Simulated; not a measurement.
# BaC₂: zone-centre modes as displacements

BaC₂, trigonal, space group R3̄m (No. 166). Drawn are three of the zone-centre modes. The arrows give direction and relative size of each atom's displacement. Modes computed with LDA by linear response (a plane-wave cutoff of 1007 eV and 6 × 6 × 6 k-points).

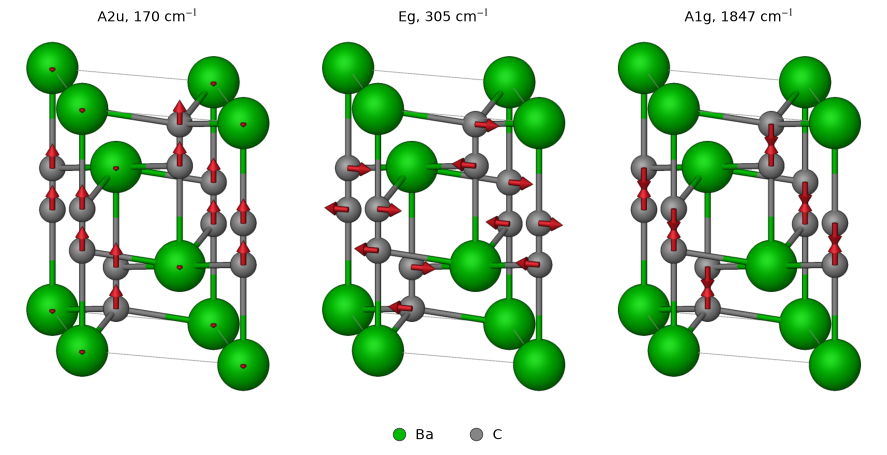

The A2u mode at 170 cm⁻¹: C has 85 % of the kinetic energy. The Eg mode at 305 cm⁻¹ is twofold, so the motion can also point elsewhere; in it only C atoms move. It is seen in Raman scattering. The A1g mode at 1847 cm⁻¹: the Ba atom stays at rest and the C atoms move. It is seen in Raman scattering. For polar vibrations these are the transverse frequencies; the longitudinal partner, which the crystal's own electric field lifts, lies higher.

Whether BaC₂ takes this structure at room conditions isn't tested here.

Measured cost: 84 s on 4 threads of Arm Neoverse V2, shared host (DFPT phonons and Raman tensors, LDA, BaC2, 3 atoms, k-mesh 6×6×6, cutoff 1006.8 eV).
